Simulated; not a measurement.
## Preparing BiBrO (P4/nmm) as a host crystal

Aim: the runs on the perfect crystal BiBrO (P4/nmm) that a defect calculation needs first.

Program: an electronic-structure code. Level of theory: plane-wave PAW DFT, LDA; relaxation of the host's cell and atoms, in the first sound run; inputs show where later runs differ. Results are calculated unless marked as measured.

**1. Set-up**

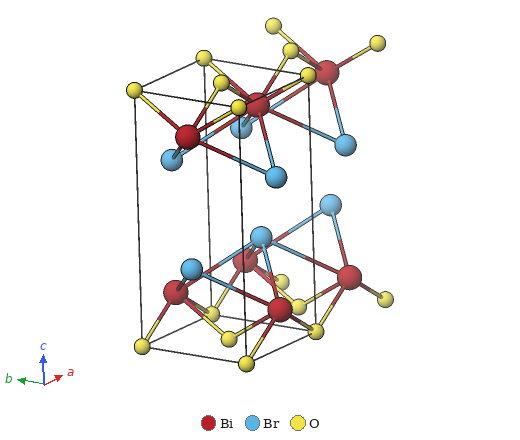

The starting structure, seen from a free direction (bismuth red, bromine blue, oxygen yellow). 2×1×1 cells are drawn. Some periodic images of atoms are drawn too.

**2. Host cell relaxation**

Cell and atoms are relaxed together, until forces and stress fall under their thresholds.

File cell/input.yaml:

```yaml
crystal:
  lattice:
    - [3.9278272, 0.0, 0.0]
    - [0.0, 3.9278272, 0.0]
    - [0.0, 0.0, 8.3943191]
  atoms:
    - { symbol: Bi, position: [0.0, 0.5, 0.85144309] }
    - { symbol: Bi, position: [0.5, 0.0, 0.14855691] }
    - { symbol: Br, position: [0.5, 0.0, 0.6652874] }
    - { symbol: Br, position: [0.0, 0.5, 0.3347126] }
    - { symbol: O, position: [0.0, 0.0, 0.0] }
    - { symbol: O, position: [0.5, 0.5, 0.0] }
basis:
  ecutwfc: 420
  xc_grid: 2
hamiltonian:
  xc: lda
kpoints:
  mp_grid: { grid: [7, 7, 4] }
scf:
  occupations: { method: fixed }
  max_iter: 100
relax:
  f_tol: 0.005
  max_steps: 60
  cell: {}
output:
  forces: true
  stress: true
checkpoint:
  write: "../cell.run"
  compress: false
  write_wavefunctions: false
  write_every: 100000
```

Command:

```
dft run input.yaml --threads 4 --pin off --max-ram 7536MiB --backend cpu --events-out ev --progress --plain --runs-dir out
```

Numbers of over 12 decimals in the logs are rounded to 6 here.

Log:

```text
[... repeated set-up lines and file paths are left out, and long positions are rounded to six places ...]
Engine: dft, x86_64-unknown-linux-gnu
Pseudopotentials: kind: paw
Pseudopotential: Bi, paw, valence charge 15, recommended cutoff 420 eV (normal), Bi.paw
Pseudopotential: Br, paw, valence charge 7, recommended cutoff 420 eV (normal), Br.paw
Pseudopotential: O, paw, valence charge 6, recommended cutoff 420 eV (normal), O.paw
Functional definition: SPW92
  exchange = slater_x
  correlation = pw_c
Crystal: 6 atoms, lattice volume = 129.506 Å³
Basis set: ecut = 420 eV, 2573 PW (Γ), exchange–correlation on 54×54×120 points (8 copies of the dense FFT grid, shifted against one another)
Bands: 34, of which v1, the nominal top of the filled ones, is band 28 counted from 1 (27 counted from 0)
Symmetry: 16 space group operations
Space group: P4/nmm (ITA 129), of the structure as read, at distance tolerance 5.1e-5 Å
k-points: 30 of 196
Non-local potential: Bi, projectors of the file, l = 0: 2, l = 1: 2, l = 2: 2, l = 3: 2
Non-local potential: Br, projectors of the file, l = 0: 2, l = 1: 2, l = 2: 2
Non-local potential: O, projectors of the file, l = 0: 2, l = 1: 2, l = 2: 1
PAW form: soft (Blöchl's): semilocal exchange-correlation on the pseudo side does not see the compensation charge
PAW frozen core: Bi, regenerated for the run's functional, and the local potential with it (the file was generated under x = pbe(κ = 0.804, μ = 0.219515), c = pbe(β = 0.066725))
PAW frozen core: Br, regenerated for the run's functional, and the local potential with it (the file was generated under x = pbe(κ = 0.804, μ = 0.219515), c = pbe(β = 0.066725))
PAW frozen core: O, regenerated for the run's functional, and the local potential with it (the file was generated under x = pbe(κ = 0.804, μ = 0.219515), c = pbe(β = 0.066725))
PAW one-centre angular grid: Bi, 590 points (default); XC on 64 Gauss nodes
PAW one-centre angular grid: Br, 110 points (default); XC on 64 Gauss nodes
PAW one-centre angular grid: O, 110 points (default); XC on 64 Gauss nodes
Initial density: superposition of atomic densities (neutral atoms: chi_scale 0, normalization atom), corrected by the library's trained network
Initial wavefunctions: pseudopotential atomic-orbital guess
Functional: x = slater, c = lda
SCF iter   1: F=—  HF=-30671.886039 eV  |F-HF|=—  |Δ(HF+E_count)|=         —  Δρ=1.10e-2  dr2=1.45e-1  ethr=1.77e-3  ⟨swp⟩=5.2  Hψ=3872  notcnv=0  defer=113
preconditioner: auto → Resta (q_TF=auto, 2.373 Å⁻¹)  ε∞=3.3  [insulator: Δε(μ)=1.984 eV  Ē_g=16.210 eV  n_scr=30 (ndim 8)  ℏωp=24.4 eV  f_vac=0.030  ε∞_Penn≈3.3]
SCF iter   2: F=—  HF=-30671.860430 eV  |F-HF|=—  |Δ(HF+E_count)|=   2.56e-2  Δρ=5.97e-3  dr2=5.30e-2  ethr=2.60e-4  ⟨swp⟩=2.0  Hψ=1862  notcnv=0  defer=119
SCF iter   3: F=—  HF=-30671.851955 eV  |F-HF|=—  |Δ(HF+E_count)|=   8.47e-3  Δρ=2.08e-3  dr2=4.36e-3  ethr=9.46e-5  ⟨swp⟩=2.3  Hψ=1403  notcnv=0  defer=89
automatic band count: iteration 3 solves 33 bands in place of 34: the levels show a gap, and the empty bands left out lie too high to hold charge; the band table lists the bands solved (type scf.n_extra_bands for more)
SCF iter   4: F=—  HF=-30671.850936 eV  |F-HF|=—  |Δ(HF+E_count)|=   1.02e-3  Δρ=5.96e-4  dr2=3.47e-4  ethr=7.79e-6  ⟨swp⟩=2.6  Hψ=1428  notcnv=0  defer=90
SCF iter   5: F=—  HF=-30671.850882 eV  |F-HF|=—  |Δ(HF+E_count)|=   5.33e-5  Δρ=1.09e-4  dr2=1.62e-5  ethr=6.20e-7  ⟨swp⟩=2.4  Hψ=1408  notcnv=0  defer=67
SCF iter   6: F=—  HF=-30671.850871 eV  |F-HF|=—  |Δ(HF+E_count)|=   1.11e-5  Δρ=2.20e-5  dr2=7.59e-7  ethr=2.90e-8  ⟨swp⟩=2.1  Hψ=1348  notcnv=0  defer=35
SCF iter   7: F=-30671.850871 eV  HF=-30671.850871 eV  |F-HF|=5.82e-9  |Δ(HF+E_count)|=   2.10e-7  Δρ=3.58e-6  dr2=2.17e-8  ethr=1.79e-10  ⟨swp⟩=6.3  Hψ=4251  notcnv=0
SCF 1 converged in 7 iterations: F = -30671.850871 eV  dr2 = 2.17e-8
  greatest PAW one-centre occupation: 0.991 electrons in one spin orbital (limit 2), on the Bi atom at site 1 (counted from 0), in its partial waves of l = 2
relax step   1: F+E_penalty+E_count = -30671.85087149 eV  Δ(F+E_penalty+E_count) = +0.000e0 eV  max|allowed force component| = 1.751e-1 eV/Å  Δτ_max = 0.0000 Å  P = -3.453 GPa  Ω = 129.506 Å³  (7 SCF iters, dr2 threshold 1.00e-7 eV, accepted)
[... the SCF cycles and remarks between the steps are left out from here to the last step ...]
relax step   2: F+E_penalty+E_count = -30671.91006524 eV  Δ(F+E_penalty+E_count) = -5.919e-2 eV  max|allowed force component| = 2.033e-1 eV/Å  Δτ_max = 0.0358 Å  P = +2.103 GPa  Ω = 120.434 Å³  energy of the carried Pulay correction = +1.699e-2 eV  (6 SCF iters, dr2 threshold 6.00e-7 eV, accepted)
relax step   3: F+E_penalty+E_count = -30671.93393670 eV  Δ(F+E_penalty+E_count) = -2.387e-2 eV  max|allowed force component| = 3.559e-2 eV/Å  Δτ_max = 0.0303 Å  P = -0.099 GPa  Ω = 122.439 Å³  energy of the carried Pulay correction = +1.313e-2 eV  (6 SCF iters, dr2 threshold 6.00e-7 eV, accepted)
relax step   4: F+E_penalty+E_count = -30671.94111645 eV  Δ(F+E_penalty+E_count) = -7.180e-3 eV  max|allowed force component| = 9.868e-3 eV/Å  Δτ_max = 0.0295 Å  P = -0.148 GPa  Ω = 121.226 Å³  energy of the carried Pulay correction = +1.546e-2 eV  (5 SCF iters, dr2 threshold 4.31e-7 eV, accepted)
relax step   5: F+E_penalty+E_count = -30671.94676145 eV  Δ(F+E_penalty+E_count) = -5.645e-3 eV  max|allowed force component| = 1.258e-2 eV/Å  Δτ_max = 0.0275 Å  P = +0.021 GPa  Ω = 119.500 Å³  energy of the carried Pulay correction = +1.881e-2 eV  (6 SCF iters, dr2 threshold 3.38e-7 eV, accepted)
relax step   6: F+E_penalty+E_count = -30671.94654940 eV  Δ(F+E_penalty+E_count) = +2.120e-4 eV  max|allowed force component| = 7.681e-3 eV/Å  Δτ_max = 0.0025 Å  P = +0.012 GPa  Ω = 119.656 Å³  energy of the carried Pulay correction = +1.850e-2 eV  (5 SCF iters, dr2 threshold 1.93e-8 eV, accepted)
relax step   7: F+E_penalty+E_count = -30671.94653180 eV  Δ(F+E_penalty+E_count) = +1.760e-5 eV  max|allowed force component| = 2.233e-3 eV/Å  Δτ_max = 0.0004 Å  P = -0.003 GPa  Ω = 119.667 Å³  energy of the carried Pulay correction = +1.848e-2 eV  (5 SCF iters, dr2 threshold 3.69e-9 eV, accepted)
relax step   8: F+E_penalty+E_count = -30671.93402009 eV  Δ(F+E_penalty+E_count) = +1.251e-2 eV  max|allowed force component| = 3.459e-4 eV/Å  Δτ_max = 0.0000 Å  P = -0.149 GPa  Ω = 119.667 Å³  stress off target by 1.99e-1 GPa  SCF on the basis re-selected at this cell (its energy is not comparable with the rows above)  (7 SCF iters)
relax step   9: F+E_penalty+E_count = -30671.93582882 eV  Δ(F+E_penalty+E_count) = -1.809e-3 eV  max|allowed force component| = 7.004e-4 eV/Å  Δτ_max = 0.0108 Å  P = -0.003 GPa  Ω = 118.993 Å³  energy of the carried Pulay correction = +1.349e-3 eV  (5 SCF iters, dr2 threshold 9.94e-8 eV, accepted)
iter 1 solved again at ethr=2.32e-7 eV; its pass at ethr=3.10e-3 eV (dr2=1.30e-4 eV) is discarded
SCF iter   1: F=—  HF=-30671.934548 eV  |F-HF|=—  |Δ(HF+E_count)|=         —  Δρ=4.15e-5  dr2=3.52e-7  ethr=2.32e-7  ⟨swp⟩=4.4  Hψ=7304  notcnv=0  defer=119
SCF iter   2: F=—  HF=-30671.934529 eV  |F-HF|=—  |Δ(HF+E_count)|=   1.85e-5  Δρ=2.02e-5  dr2=1.54e-7  ethr=6.29e-10  ⟨swp⟩=3.1  Hψ=1821  notcnv=0  defer=109
SCF iter   3: F=—  HF=-30671.934529 eV  |F-HF|=—  |Δ(HF+E_count)|=   2.57e-8  Δρ=9.89e-6  dr2=4.19e-8  ethr=2.74e-10  ⟨swp⟩=2.0  Hψ=1316  notcnv=0  defer=109
SCF iter   4: F=—  HF=-30671.934529 eV  |F-HF|=—  |Δ(HF+E_count)|=   3.27e-9  Δρ=9.34e-7  dr2=1.06e-9  ethr=7.48e-11  ⟨swp⟩=2.0  Hψ=1418  notcnv=0  defer=109
SCF iter   5: F=—  HF=-30671.934529 eV  |F-HF|=—  |Δ(HF+E_count)|=  7.64e-11  Δρ=3.47e-7  dr2=1.54e-10  ethr=1.90e-12  ⟨swp⟩=2.1  Hψ=1398  notcnv=0  defer=109
SCF iter   6: F=-30671.934529 eV  HF=-30671.934529 eV  |F-HF|=7.28e-12  |Δ(HF+E_count)|=  5.09e-11  Δρ=5.11e-8  dr2=4.16e-12  ethr=1.00e-12  ⟨swp⟩=5.3  Hψ=4078  notcnv=0
SCF 10 converged in 6 iterations: F = -30671.934529 eV  dr2 = 4.16e-12
relax step  10: F+E_penalty+E_count = -30671.93452946 eV  Δ(F+E_penalty+E_count) = +1.299e-3 eV  max|allowed force component| = 1.029e-3 eV/Å  Δτ_max = 0.0000 Å  P = -0.012 GPa  Ω = 118.993 Å³  stress off target by 2.47e-2 GPa  SCF on the basis re-selected at this cell (its energy is not comparable with the rows above)  (6 SCF iters)
basis re-selected at this cell: Δ(F+E_penalty+E_count) = +1.299e-3 eV, ΔP = -0.009 GPa vs the last step (what re-selecting the basis moved, of the pressure what is left beyond the Pulay correction that the steps carried, after the strain that the cell walked [...]
SCF converged after 6 iterations
Free energy (F): -30671.934529 eV
Harris-Foulkes:  -30671.934529 eV  (|F-HF|=7.28e-12)
Internal energy: -30671.934529 eV  (E = F + TS)
E sigma→0 (E₀):  -30671.934529 eV
Fermi energy:    7.936103 eV
--- Per-component energies (eV) ---
  E_band       = -207.668783
  E_kinetic    = 1222.535436
  E_local      = -5261.084646  (includes V_loc(G=0)·N_el)
  E_nonlocal   = 1380.045544
  E_hartree    = 1908.997201
  E_xc         = -972.223773
  E_vxc        = -690.032703  (∫ρ·V_xc dr)
  E_paw        = -25321.234181  (= ΣΔE_a)
  E_vpaw       = -677.130766  (= ΣTr[D̂ρ^β])
  E_aug_tail   = 0.004043  (compensation charges beyond the density's cutoff)
  E_ewald      = -3629.571250
  E_core_change = 0.597096  (= ΣΔE_core)
  E_smearing   = -0.000000  (= −TS)
  E_closure    = -0.000000  (closes the sum)
  Σ components = -30671.934529   (vs F -30671.934529, Δ=0.00e0)
--- Forces (eV/Å), atoms counted from 1 ---
  atom   1  Bi     0.00000000     0.00000000    -0.00102922
  atom   2  Bi     0.00000000     0.00000000     0.00102922
  atom   3  Br     0.00000000     0.00000000    -0.00048631
  atom   4  Br     0.00000000     0.00000000     0.00048631
  atom   5  O      0.00000000     0.00000000    -0.00000000
  atom   6  O      0.00000000     0.00000000    -0.00000000
  max |Σ_I F_I| component: 5.55e-17 eV/Å
--- Stress (GPa, compression-positive) ---
       -0.006331       0.000000       0.000000
        0.000000      -0.006331       0.000000
        0.000000       0.000000      -0.024663
  P = ⅓ Tr σ = -0.0124 GPa (-0.124 kbar)
--- Relaxed structure (8 steps of the walk, 8 accepted, 2 SCFs on fresh bases) ---
  F+E_penalty+E_count = -30671.93452946 eV   max|allowed force component| = 1.029e-3 eV/Å   (the final SCF, on the basis selected at the relaxed cell)
  cell:  # Å, volume = 118.9930 Å³
    - [3.882448, 0, 0.0]
    - [0, 3.882448, 0.0]
    - [0.0, 0.0, 7.894239]
  atoms:
    - { symbol: Bi, position: [0, 0.5, 0.842563] }
    - { symbol: Bi, position: [0.5, 0, 0.157437] }
    - { symbol: Br, position: [0.5, 0, 0.651914] }
    - { symbol: Br, position: [0, 0.5, 0.348086] }
    - { symbol: O, position: [0, 0, 0] }
    - { symbol: O, position: [0.5, 0.5, 0] }
```

Run time: 9.9 s. Hardware: 4 threads of Intel Xeon 6975P-C (Granite Rapids), shared host; peak memory 0.66 GiB; 36 s of CPU time.

The steps of the relaxation:

| step | energy less that of the first step (eV) | largest force component (eV/Å) | pressure (GPa) | volume (Å³) |
| --- | --- | --- | --- | --- |
| 1 | 0.0000 | 0.1751 | -3.45 | 129.51 |
| 2 | -0.0592 | 0.2033 | 2.10 | 120.43 |
| 3 | -0.0831 | 0.0356 | -0.10 | 122.44 |
| 4 | -0.0902 | 0.0099 | -0.15 | 121.23 |
| 5 | -0.0959 | 0.0126 | 0.02 | 119.50 |
| 6 | -0.0957 | 0.0077 | 0.01 | 119.66 |
| 7 | -0.0957 | 0.0022 | 0.00 | 119.67 |
| 8 | -0.0831 | 0.0003 | -0.15 | 119.67 |
| 9 | -0.0850 | 0.0007 | 0.00 | 118.99 |
| 10* | -0.0837 | 0.0010 | -0.01 | 118.99 |

Relaxation steps marked * repeat the geometry before them on a plane-wave basis chosen anew for their cell, so energy and pressure can jump there. The log counts 2 steps on a newly chosen plane-wave basis, not all of them marked here; energy and pressure can jump at such steps.

Forces are held to the 16 operations that the run works with; a distortion that breaks them can't arise in this run.

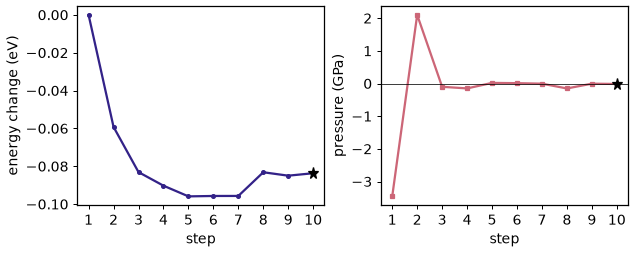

Energy and pressure along the relaxation. Stars mark steps on a basis chosen anew.

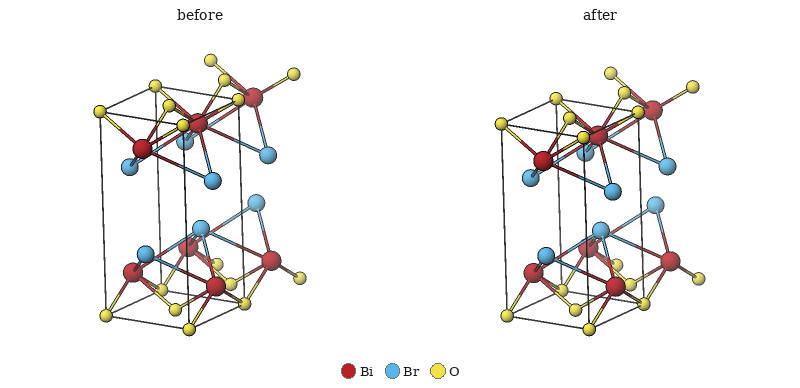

The structure before and after the relaxation, drawn at the same scale.

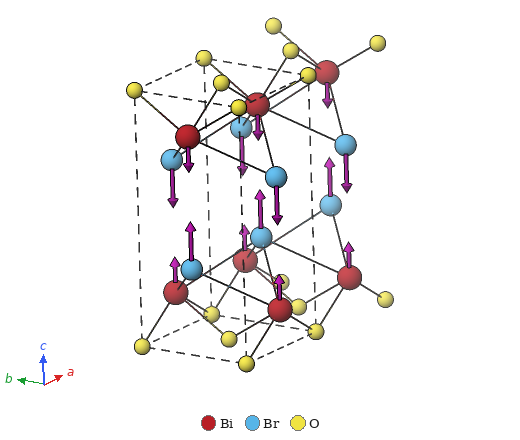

Displacements in the relaxation, exaggerated, measured against the changing cell; the longest in the cell stands for 0.11 Å. 2×1×1 cells are drawn. Some periodic images of atoms are drawn too.

| conventional cell, symmetrised | before | after | change |
| --- | --- | --- | --- |
| a (Å) | 3.928 | 3.882 | -1.2 % |
| b (Å) | 3.928 | 3.882 | -1.2 % |
| c (Å) | 8.394 | 7.894 | -6.0 % |
| volume (Å³/atom) | 21.58 | 19.83 | -8.1 % |

The atoms that moved most (Å, as changes of fractional coordinates times the final cell):

| atom | dx | dy | dz | length |
| --- | --- | --- | --- | --- |
| Br4 | 0.000 | 0.000 | 0.106 | 0.106 |
| Br3 | 0.000 | 0.000 | -0.106 | 0.106 |
| Bi2 | 0.000 | 0.000 | 0.070 | 0.070 |
| Bi1 | 0.000 | 0.000 | -0.070 | 0.070 |

Final coordinates:

```xyz
6
Lattice="3.8824 0.0000 0.0000 0.0000 3.8824 0.0000 0.0000 0.0000 7.8942" Properties=species:S:1:pos:R:3 pbc="T T T"
Bi    0.0000    1.9412    6.6514
Bi    1.9412    0.0000    1.2428
Br    1.9412    0.0000    5.1464
Br    0.0000    1.9412    2.7479
O     0.0000    0.0000    0.0000
O     1.9412    1.9412    0.0000
```

Numbers from this step:

| Property | Result |
| --- | --- |
| pressure | -0.01244 GPa |

The relaxation ends with a largest force component of 0.0010 eV/Å and a pressure of -0.01 GPa.

**3. Primitive cell on a dense mesh**

A dense mesh gives the host's converged energy, against which the supercell's sampling is tested.

This step: plane-wave PAW DFT, LDA; single point of the host's primitive cell on a dense mesh.

File dense/input.yaml:

```yaml
crystal:
  lattice:
    - [3.8824480231, 0.0, 0.0]
    - [0.0, 3.8824480231, 0.0]
    - [0.0, 0.0, 7.894239163]
  atoms:
    - { symbol: Bi, position: [0.0, 0.5, 0.8425634411] }
    - { symbol: Bi, position: [0.5, 0.0, 0.1574365589] }
    - { symbol: Br, position: [0.5, 0.0, 0.6519143899] }
    - { symbol: Br, position: [0.0, 0.5, 0.3480856101] }
    - { symbol: O, position: [0.0, 0.0, 0.0] }
    - { symbol: O, position: [0.5, 0.5, 0.0] }
basis:
  ecutwfc: 420
  xc_grid: 2
hamiltonian:
  xc: lda
kpoints:
  mp_grid: { grid: [7, 7, 4] }
scf:
  occupations: { method: fermi_dirac, width: 0.01 }
  max_iter: 80
```

Log:

```text
[...]
Crystal: 6 atoms, lattice volume = 118.993 Å³
Basis set: ecut = 420 eV, 2347 PW (Γ), exchange–correlation on 54×54×108 points (8 copies of the dense FFT grid, shifted against one another)
Bands: 34, of which v1, the nominal top of the filled ones, is band 28 counted from 1 (27 counted from 0)
Symmetry: 16 space group operations
[...]
k-points: 30 of 196
[...]
SCF iter   1: F=—  HF=-30671.968231 eV  |F-HF|=—  |Δ(HF+E_count)|=         —  Δρ=1.14e-2  dr2=1.41e-1  ethr=1.77e-3  ⟨swp⟩=7.5  Hψ=4838  notcnv=0
[...]
SCF iter   6: F=-30671.934529 eV  HF=-30671.934529 eV  |F-HF|=8.12e-8  |Δ(HF+E_count)|=   1.63e-7  Δρ=7.20e-6  dr2=1.11e-7  ethr=2.12e-10  ⟨swp⟩=4.0  Hψ=2932  notcnv=0
SCF 1 converged in 6 iterations: F = -30671.934529 eV  dr2 = 1.11e-7
[...]
SCF converged after 6 iterations
Free energy (F): -30671.934529 eV
[...]
Internal energy: -30671.934529 eV  (E = F + TS)
E sigma→0 (E₀):  -30671.934529 eV
Fermi energy:    8.961384 eV
[...]
```

The job ended after 0.78 s (4 threads; peak memory 0.58 GiB).

(Part 1 of 3 ends here.)

[Logs are printed without paths, hosts, clocks, repeated set-up lines and the standing remarks that a program may print on its own settings, such as how far it seeks lower states.]

[Hosts, paths, dates, database ids (printed as entryN), source tags and the programs' standing remarks are cut or masked in the printed files.]

[Runs of the host that timed out are not shown.]

[For some hosts the program warned that the k-mesh of the response run may be too coarse for force constants and the static dielectric constant; such warnings are not always shown.]

[The program warned that the k-mesh of a response run behind this text may be too coarse: force constants, and the static dielectric constant and all else formed from them, are not shown converged.]
